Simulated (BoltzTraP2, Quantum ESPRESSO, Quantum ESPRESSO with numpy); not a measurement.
## BN: |S| of electrons against n = N_ionised, fitted and tested on a withheld row

System: BN, 1 B and 1 N in the cell, space group F-43m. Cell as run: a = 2.564, b = 2.564, c = 2.564 Å, angles 60.0, 60.0, 60.0°, 2 atoms. From the study “What limits the mobility in BN”.

Method: DFT LDA, scalar-relativistic, plane waves, PseudoDojo norm-conserving pseudopotentials (Quantum ESPRESSO 7.5). Settings shared by all rows: cutoff 84 Ry, fixed occupations. The relaxation-time mobilities include in-scattering, computed again from the inputs after a first pass without it. The continuum model cannot tell whether a carrier traps itself on a few atoms, as holes do in many halides and oxides. Two models stand side by side: the polaron model dresses the carrier and counts polar modes alone, while the relaxation-time model keeps the bare mass and adds acoustic and impurity scattering, so their mobilities need not agree. Hellwarth's formula also reads low where kT is well under the phonon energy, by about 3kT/2ħω. These are closed-form models on parabolic, isotropic bands, good for trends.

Parabolic valleys; elastic rates added, polar scattering with in-scattering (Rode's ladder).

Results; the value marked ? is withheld:

| n = N_ionised (cm⁻³) | \|S\| of electrons (μV/K) |
| --- | --- |
| 1.000e15 | 1048 |
| 1.000e16 | 868 |
| 1.000e17 | 701 |
| 1.000e18 | 524 |
| 1.000e19 | ? |
| 1.000e20 | 113 |

What |S| of electrons should the row at n = N_ionised = 1.000e19 cm⁻³ hold? Fit a suitable law to the other rows.

**Law.** For a non-degenerate semiconductor the Seebeck coefficient moves by (k/e) ln 10 = 198 μV/K for each decade of carriers, a straight line in log10 n. Only rows with |S| over 200 μV/K (a picked bound, near the onset of degeneracy) and past any maximum of |S| are used. In symbols, S = c0 + c1 log10 n, with |S| of electrons in μV/K.

**Fit.** Least squares on 4 rows: the means are 16.5 for log10 n and 785.25 for the value; the sums about the means are Sxx = 5 and Sxy = -869.5. So c1 = Sxy/Sxx = -173.9 and c0 = 785.25 − c1 × 16.5 = 3654.6.

| n = N_ionised (cm⁻³) | log10 n | computed | fit | computed − fit |
| --- | --- | --- | --- | --- |
| 1.000e15 | 15 | 1048 | 1046.1 | 1.9 |
| 1.000e16 | 16 | 868 | 872.2 | -4.2 |
| 1.000e17 | 17 | 701 | 698.3 | 2.7 |
| 1.000e18 | 18 | 524 | 524.4 | -0.4 |

The slope is -174 μV/K a decade, 88 % of the non-degenerate 198.

**Prediction.** At n = N_ionised = 1.000e19 cm⁻³, log10 n = 19, so the law predicts 350.5 μV/K. The computed value is 310 μV/K, 40.5 below the prediction (11.6 % of it). The row lies beyond the fitted rows, so this is an extrapolation. The miss is 15 times the rms residual of the fit, 2.7.

So the prediction fails: the law follows the fitted rows but not this one.

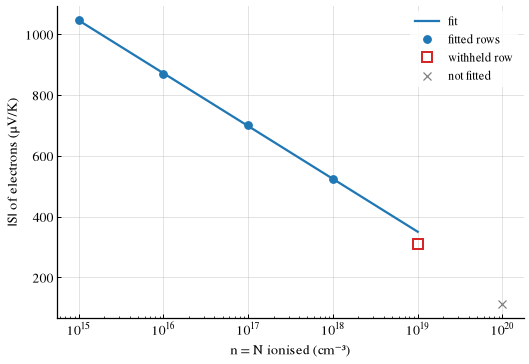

The rows, the fitted law and the withheld row.

Measured cost of this study's runs, whether or not they are used above (LDA, BN, 2 atoms), on shared hosts:

| program | run | k-mesh | cutoff | dense mesh | hardware | runs | wall time |
| --- | --- | --- | --- | --- | --- | --- | --- |
| Quantum ESPRESSO's pw.x | SCF | 8×8×8 | 84 Ry | – | 8 MPI ranks of Arm Neoverse V2 | 5 | 1.1 to 1.9 s each |
| Quantum ESPRESSO's pw.x | SCF | 12×12×12 | 84 Ry | – | 8 MPI ranks of Arm Neoverse V2 | 1 | 2.2 s |
| Quantum ESPRESSO's pw.x | states at fixed density | 24×24×24 | 84 Ry | 24×24×24 | 8 MPI ranks of Arm Neoverse V2 | 1 | 5.2 s |
| Quantum ESPRESSO's pw.x | bands at fixed density | – | 84 Ry | – | 8 MPI ranks of Arm Neoverse V2 | 7 | 0.84 to 2.2 s each |
| BoltzTraP2 | BoltzTraP2 interpolation and integration | – | – | 24×24×24 | 8 threads of Arm Neoverse V2 | 1 | 9.4 s |
| Quantum ESPRESSO's pw.x | relaxation of atoms | 8×8×8 | 84 Ry | – | 8 MPI ranks of Arm Neoverse V2 | 2 | 2.6 to 2.8 s each |
| Quantum ESPRESSO's ph.x | phonons by linear response | 12×12×12 | 84 Ry | – | 8 MPI ranks of Arm Neoverse V2 | 1 | 12 s |
| Quantum ESPRESSO's dynmat.x | zone-centre modes, IR and Raman | 12×12×12 | 84 Ry | – | 1 thread of Arm Neoverse V2 | 2 | 0.47 s each |

Each time is that of one step. Some steps read the files of earlier runs, which need not all be listed here.

[Hosts, paths, dates, database ids (printed as entryN), source tags and the programs' standing remarks are cut or masked in the printed files.]
